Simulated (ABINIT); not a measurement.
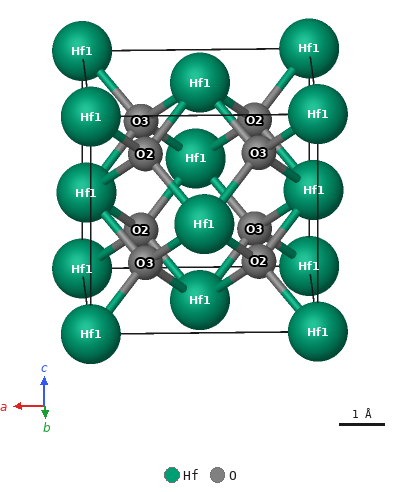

Figure 1. The input geometry (ball-and-stick view of the cell 4 times as large as that of the calculation, set on its symmetry axes, seen at an oblique angle; atoms are numbered from 1 in the order of the input). An atom can appear more than once, as a periodic image.

## Effective mass calculation of HfO2 (part 1 of 2)

HfO2 (Fm-3m, 3 atoms in the cell), computed with Kohn-Sham DFT of a periodic cell, LDA, PseudoDojo NC SR LDA v0.4.1 standard, no spin polarisation (ABINIT 10.8.3).

The structure derives from an entry of the Crystallography Open Database.

## Input file
```
# Datasets
ndtset 3

# Pseudopotentials
pp_dirpath "./"
pseudos "Hf.upf, O.upf"

# Structure
acell 3*1.0 Angstrom
rprim
     0.0000000000     2.5575000000     2.5575000000
     2.5575000000     0.0000000000     2.5575000000
     2.5575000000     2.5575000000     0.0000000000
ntypat 2
znucl 72 8
natom 3
typat 1 2 2
xred
            0.0            0.0            0.0
            3/4            3/4            3/4
            1/4            1/4            1/4

# Plane-wave basis
ecut 35.0

# Exchange and correlation
ixc 7

# Bands and occupations
occopt 1

# SCF cycle
nstep 80
diemac 6.0

# Output
iomode 3
prteig 0
prtebands 0

# Dataset 1: ground state
kptopt1 1
ngkpt1 6 6 6
nshiftk1 1
shiftk1 0.0 0.0 0.0
nband1 12
tolvrs1 1.0e-14
prtden1 1
prtwf1 0

# Datasets 2 and 3: the band edges
kptopt2 0
nkpt2 2
kpt2
  -0.4285714300 0.4285714300 0.0
  0.4285714300 0.4285714300 0.0
istwfk2 2*1
nband2 18
getden2 1
kptopt3 0
nkpt3 2
kpt3
  -0.4285714300 0.4285714300 0.0
  0.4285714300 0.4285714300 0.0
istwfk3 2*1
nband3 18
getden3 1

# Dataset 2: bands at fixed density
iscf2 -2
nbdbuf2 2
tolwfr2 1.0e-20
nstep2 200

# Dataset 3: effective masses
iscf3 -3
getwfk3 2
rfelfd3 2
rfdir3 1 1 1
nqpt3 1
qpt3 0.0 0.0 0.0
tolwfr3 1.0e-20
nbdbuf3 2
nstep3 200
efmas3 1
efmas_bands3 12 12 13 13
efmas_calc_dirs3 1
efmas_n_dirs3 5
efmas_dirs3
  1 0 0
  0 1 0
  0 0 1
  1 1 0
  1 1 1
efmas_ntheta3 100
prtwf3 0
prtden3 0
prtpot3 0
```

Hardware: 1 thread of Arm Neoverse V2, 24 GiB of memory available, shared host.

Launch command:
```bash
abinit run.abi > log 2>&1
```

## What the program printed
```
.Version 10.8.3 of ABINIT
 DATASET    1 : space group Fm -3 m (#225); Bravais cF (face-center cubic)
================================================================================
 Values of the parameters that define the memory need for DATASET  1.
     intxc =       0    ionmov =       0      iscf =       7    lmnmax =       8
     lnmax =       8     mgfft =      40  mpssoang =       4    mqgrid =    3001
     natom =       3  nloc_mem =       1    nspden =       1   nspinor =       1
    nsppol =       1      nsym =      48    n1xccc =    2501    ntypat =       2
    occopt =       1   xclevel =       1
       mpw =        2244          nfft =       64000          nkpt =          16
================================================================================
================================================================================

 DATASET    2 : space group Fm -3 m (#225); Bravais cF (face-center cubic)
================================================================================
 Values of the parameters that define the memory need for DATASET  2.
     intxc =       0    ionmov =       0      iscf =      -2    lmnmax =       8
     lnmax =       8     mgfft =      40  mpssoang =       4    mqgrid =    3001
     natom =       3  nloc_mem =       1    nspden =       1   nspinor =       1
    nsppol =       1      nsym =      48    n1xccc =    2501    ntypat =       2
    occopt =       1   xclevel =       1
       mpw =        2245          nfft =       64000          nkpt =           2
================================================================================
================================================================================

 DATASET    3 : space group Fm -3 m (#225); Bravais cF (face-center cubic)
================================================================================
 Values of the parameters that define the memory need for DATASET  3 (RF).
     intxc =       0      iscf =      -3    lmnmax =      32     lnmax =       8
     mgfft =      40  mpssoang =       4    mqgrid =    3001     natom =       3
  nloc_mem =       1    nspden =       1   nspinor =       1    nsppol =       1
      nsym =      48    n1xccc =    2501    ntypat =       2    occopt =       1
   xclevel =       1
      nfft =       64000          nkpt =           2
================================================================================
================================================================================

--------------------------------------------------------------------------------
------------- Echo of variables that govern the present computation ------------
--------------------------------------------------------------------------------
 -outvars: echo values of preprocessed input variables --------
            acell      1.8897261259E+00  1.8897261259E+00  1.8897261259E+00 Bohr
              amu      1.78490000E+02  1.59994000E+01
           diemac      6.00000000E+00
             ecut      3.50000000E+01 Hartree
           getden1          0
           getden2          1
           getden3          1
           getwfk1          0
           getwfk2          0
           getwfk3          2
             iscf1          7
             iscf2         -2
             iscf3         -3
              ixc           7
           jdtset        1    2    3
           kptopt1          1
           kptopt2          0
           kptopt3          0
         kptrlatt        6    0    0      0    6    0      0    0    6
          kptrlen1     4.10091491E+01
          kptrlen2     3.00000000E+01
          kptrlen3     3.00000000E+01
            natom           3
            nband1         12
            nband2         18
            nband3         18
           nbdbuf1          0
           nbdbuf2          2
           nbdbuf3          2
           ndtset           3
            ngfft          40      40      40
             nkpt1         16
             nkpt2          2
             nkpt3          2
             nqpt1          0
             nqpt2          0
             nqpt3          1
            nstep1         80
            nstep2        200
            nstep3        200
             nsym          48
           ntypat           2
        optdriver1          0
        optdriver2          0
        optdriver3          1
           prtden1          1
           prtden2          1
           prtden3          0
        prtebands           0
           prteig           0
            prtwf1          0
            prtwf2          1
            prtwf3          0
           rfelfd1          0
           rfelfd2          0
           rfelfd3          2
            rprim      0.0000000000E+00  2.5575000000E+00  2.5575000000E+00
                       2.5575000000E+00  0.0000000000E+00  2.5575000000E+00
                       2.5575000000E+00  2.5575000000E+00  0.0000000000E+00
           shiftk1     0.00000000E+00  0.00000000E+00  0.00000000E+00
           shiftk2     5.00000000E-01  5.00000000E-01  5.00000000E-01
           shiftk3     5.00000000E-01  5.00000000E-01  5.00000000E-01
          spgroup         225
           tolvrs1     1.00000000E-14
           tolvrs2     0.00000000E+00
           tolvrs3     0.00000000E+00
           tolwfr1     0.00000000E+00
           tolwfr2     1.00000000E-20
           tolwfr3     1.00000000E-20
            typat      1  2  2
           useylm1          0
           useylm2          0
           useylm3          1
           xangst      0.0000000000E+00  0.0000000000E+00  0.0000000000E+00
                       3.8362500000E+00  3.8362500000E+00  3.8362500000E+00
                       1.2787500000E+00  1.2787500000E+00  1.2787500000E+00
            xcart      0.0000000000E+00  0.0000000000E+00  0.0000000000E+00
                       7.2494618505E+00  7.2494618505E+00  7.2494618505E+00
                       2.4164872835E+00  2.4164872835E+00  2.4164872835E+00
             xred      0.0000000000E+00  0.0000000000E+00  0.0000000000E+00
                       7.5000000000E-01  7.5000000000E-01  7.5000000000E-01
                       2.5000000000E-01  2.5000000000E-01  2.5000000000E-01
            znucl       72.00000    8.00000

================================================================================

 chkinp: Checking input parameters for consistency, jdtset=   1.

 chkinp: Checking input parameters for consistency, jdtset=   2.

 chkinp: Checking input parameters for consistency, jdtset=   3.

================================================================================
== DATASET  1 ==================================================================

--- !DatasetInfo
iteration_state: {dtset: 1, }
dimensions: {natom: 3, nkpt: 16, mband: 12, nsppol: 1, nspinor: 1, nspden: 1, mpw: 2244, }
cutoff_energies: {ecut:  35.0, pawecutdg:  -1.0, }
electrons: {nelect:   2.40000000E+01, charge:   0.00000000E+00, occopt:   1.00000000E+00, tsmear:   1.00000000E-02, }
meta: {optdriver: 0, ionmov: 0, optcell: 0, iscf: 7, paral_kgb: 0, }
...

 Exchange-correlation functional for the present dataset will be:
  LDA: Perdew-Wang 92 LSD fit to Ceperley-Alder data - ixc=7
  J.P.Perdew and Y.Wang, PRB 45, 13244 (1992)

 Real(R)+Recip(G) space primitive vectors, cartesian coordinates (Bohr,Bohr^-1):
 R(1)=  0.0000000  4.8329746  4.8329746  G(1)= -0.1034560  0.1034560  0.1034560
 R(2)=  4.8329746  0.0000000  4.8329746  G(2)=  0.1034560 -0.1034560  0.1034560
 R(3)=  4.8329746  4.8329746  0.0000000  G(3)=  0.1034560  0.1034560 -0.1034560
 Unit cell volume ucvol=  2.2577379E+02 bohr^3
 Angles (23,13,12)=  6.00000000E+01  6.00000000E+01  6.00000000E+01 degrees

 getcut: wavevector=  0.0000  0.0000  0.0000  ngfft=  40  40  40
         ecut(hartree)=     35.000   => boxcut(ratio)=   2.19751

--- Pseudopotential description ------------------------------------------------
- pspini: atom type   1  psp file is ./Hf.upf
  72.00000  12.00000  180309                  znucl, zion, pspdat
12 -1012 3 -1 1618                            pspcod,pspxc,lmax,lloc,mmax
     nproj     2     2     2     2

- pspini: atom type   2  psp file is ./O.upf
   8.00000   6.00000  201201                  znucl, zion, pspdat
12 -1012 2 -1 926                             pspcod,pspxc,lmax,lloc,mmax
     nproj     2     2     1     0

   8.27749700E+02                                ecore*ucvol(ha*bohr**3)
--------------------------------------------------------------------------------

================================================================================

--- !BeginCycle
iteration_state: {dtset: 1, }
solver: {iscf: 7, nstep: 80, nline: 4, wfoptalg: 0, }
tolerances: {tolvrs: 1.00E-14, }
...

     iter   Etot(hartree)      deltaE(h)  residm     vres2
 ETOT  1  -89.415811493460    -8.942E+01 3.065E-01 1.086E+03
 ETOT  2  -89.184425556241     2.314E-01 4.682E-03 2.040E+03
 ETOT  3  -89.689469731410    -5.050E-01 1.435E-02 5.877E+01
 ETOT  4  -89.700651051226    -1.118E-02 9.080E-04 2.386E+00
 ETOT  5  -89.701170054719    -5.190E-04 8.720E-05 1.156E-03
 ETOT  6  -89.701171061234    -1.007E-06 2.776E-06 9.144E-05
 ETOT  7  -89.701171109206    -4.797E-08 2.925E-07 7.777E-05
 ETOT  8  -89.701171131893    -2.269E-08 1.846E-08 6.725E-07
 ETOT  9  -89.701171132248    -3.559E-10 1.933E-09 4.965E-08
 ETOT 10  -89.701171132280    -3.132E-11 1.560E-10 5.449E-11
 ETOT 11  -89.701171132279     4.547E-13 1.682E-11 1.165E-11
 ETOT 12  -89.701171132282    -2.700E-12 1.435E-12 1.473E-12
 ETOT 13  -89.701171132279     2.856E-12 1.597E-13 3.124E-15

 At SCF step   13       vres2   =  3.12E-15 < tolvrs=  1.00E-14 =>converged.

 Cartesian components of stress tensor (hartree/bohr^3)
  sigma(1 1)=  8.02635793E-04  sigma(3 2)=  0.00000000E+00
  sigma(2 2)=  8.02635793E-04  sigma(3 1)=  0.00000000E+00
  sigma(3 3)=  8.02635793E-04  sigma(2 1)=  0.00000000E+00

--- !ResultsGS
iteration_state: {dtset: 1, }
comment   : Summary of ground state results
lattice_vectors:
- [  0.0000000,   4.8329746,   4.8329746, ]
- [  4.8329746,   0.0000000,   4.8329746, ]
- [  4.8329746,   4.8329746,   0.0000000, ]
lattice_lengths: [   6.83486,    6.83486,    6.83486, ]
lattice_angles: [ 60.000,  60.000,  60.000, ] # degrees, (23, 13, 12)
lattice_volume:   2.2577379E+02
convergence: {deltae:  2.856E-12, res2:  3.124E-15, residm:  1.597E-13, diffor: null, }
etotal    :  -8.97011711E+01
entropy   :   0.00000000E+00
fermie    :   2.70349974E-01
cartesian_stress_tensor: # hartree/bohr^3
- [  8.02635793E-04,   0.00000000E+00,   0.00000000E+00, ]
- [  0.00000000E+00,   8.02635793E-04,   0.00000000E+00, ]
- [  0.00000000E+00,   0.00000000E+00,   8.02635793E-04, ]
pressure_GPa:  -2.3614E+01
xred      :
- [  0.0000E+00,   0.0000E+00,   0.0000E+00, Hf]
- [  7.5000E-01,   7.5000E-01,   7.5000E-01,  O]
- [  2.5000E-01,   2.5000E-01,   2.5000E-01,  O]
cartesian_forces: # hartree/bohr
- [ -0.00000000E+00,  -0.00000000E+00,  -0.00000000E+00, ]
- [ -0.00000000E+00,  -0.00000000E+00,  -0.00000000E+00, ]
- [ -0.00000000E+00,  -0.00000000E+00,  -0.00000000E+00, ]
force_length_stats: {min:   0.00000000E+00, max:   0.00000000E+00, mean:   0.00000000E+00, }
...

 Integrated electronic density in atomic spheres:
 ------------------------------------------------
 Atom  Sphere_radius  Integrated_density
    1        2.00000          8.28088246
    2        2.00000          6.30719342
    3        2.00000          6.30719342
================================================================================

 ----iterations are completed or convergence reached----

 Mean square residual over all n,k,spin=   83.278E-17; max=  15.967E-14
 reduced coordinates (array xred) for    3 atoms
       0.000000000000      0.000000000000      0.000000000000
       0.750000000000      0.750000000000      0.750000000000
       0.250000000000      0.250000000000      0.250000000000
 rms dE/dt=  0.0000E+00; max dE/dt=  0.0000E+00; dE/dt below (all hartree)
    1       0.000000000000      0.000000000000      0.000000000000
    2       0.000000000000      0.000000000000      0.000000000000
    3       0.000000000000      0.000000000000      0.000000000000

 cartesian coordinates (angstrom) at end:
    1      0.00000000000000     0.00000000000000     0.00000000000000
    2      3.83625000000000     3.83625000000000     3.83625000000000
    3      1.27875000000000     1.27875000000000     1.27875000000000

 cartesian forces (hartree/bohr) at end:
    1     -0.00000000000000    -0.00000000000000    -0.00000000000000
    2     -0.00000000000000    -0.00000000000000    -0.00000000000000
    3     -0.00000000000000    -0.00000000000000    -0.00000000000000
 frms,max,avg= 0.0000000E+00 0.0000000E+00   0.000E+00  0.000E+00  0.000E+00 h/b

 cartesian forces (eV/Angstrom) at end:
    1     -0.00000000000000    -0.00000000000000    -0.00000000000000
    2     -0.00000000000000    -0.00000000000000    -0.00000000000000
    3     -0.00000000000000    -0.00000000000000    -0.00000000000000
 frms,max,avg= 0.0000000E+00 0.0000000E+00   0.000E+00  0.000E+00  0.000E+00 e/A
 length scales=  1.889726125908  1.889726125908  1.889726125908 bohr
              =  1.000000000000  1.000000000000  1.000000000000 angstroms
 Fermi (or HOMO) energy (hartree) =   0.27035   Average Vxc (hartree)=  -0.46184
 Eigenvalues (hartree) for nkpt=  16  k points:
 kpt#   1, nband= 12, wtk=  0.00463, kpt=  0.0000  0.0000  0.0000 (reduced coord)
  -1.97767   -0.81930   -0.81930   -0.81930   -0.40087   -0.28856    0.07797    0.07797
   0.07797    0.24818    0.24818    0.24818
 prteigrs : prtvol=0 or 1, do not print more k-points.

--- !EnergyTerms
iteration_state     : {dtset: 1, }
comment             : Components of total free energy in Hartree
kinetic             :  3.65152849296146E+01
hartree             :  1.39381429998292E+01
xc                  : -2.24196640922649E+01
Ewald energy        : -6.72333630699203E+01
psp_core            :  3.66627896583652E+00
local_psp           : -5.13356953061014E+01
non_local_psp       : -2.83215555927281E+00
total_energy        : -8.97011711322791E+01
total_energy_eV     : -2.44089321439729E+03
band_energy         : -8.28408656021749E+00
...

 Cartesian components of stress tensor (hartree/bohr^3)
  sigma(1 1)=  8.02635793E-04  sigma(3 2)=  0.00000000E+00
  sigma(2 2)=  8.02635793E-04  sigma(3 1)=  0.00000000E+00
  sigma(3 3)=  8.02635793E-04  sigma(2 1)=  0.00000000E+00

-Cartesian components of stress tensor (GPa)         [Pressure= -2.3614E+01 GPa]
- sigma(1 1)=  2.36143603E+01  sigma(3 2)=  0.00000000E+00
- sigma(2 2)=  2.36143603E+01  sigma(3 1)=  0.00000000E+00
- sigma(3 3)=  2.36143603E+01  sigma(2 1)=  0.00000000E+00

================================================================================
== DATASET  2 ==================================================================
```
